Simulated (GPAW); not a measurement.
# Band structure of AlN

AlN, hexagonal, space group P6₃/mmc (No. 194); a = 3.312 Å and c = 4.188 Å. The bands below were computed with LDA in GPAW (a plane-wave cutoff of 600 eV). Dots are the computed points. Zero is the top of the valence band.

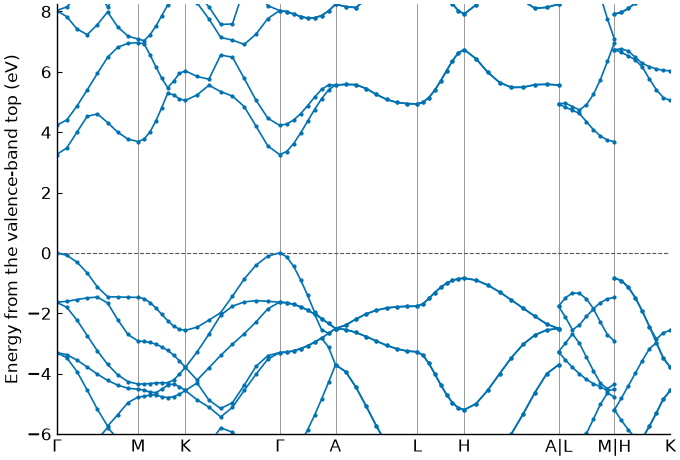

**Where on the path does the valence band peak?** At Γ.

**Where does the lowest empty state lie?** At Γ.

**Is the gap on this path direct, and how large is it?** Direct, 3.26 eV.

Gaps from LDA tend to fall short of measured ones, often by a third or more. AlN normally takes another structure (P6₃mc).

Measured cost of this study's runs, whether or not they are used above (GPAW, LDA, AlN, 4 atoms, cutoff 600 eV), all on 4 MPI ranks of Arm Neoverse V1, shared host:

| run | k-mesh | wall time |
| --- | --- | --- |
| SCF | 9×9×6 | 8.3 s |
| bands | – | 8.3 s |

Each time is that of one step. Some steps read the files of earlier runs, which need not all be listed here.
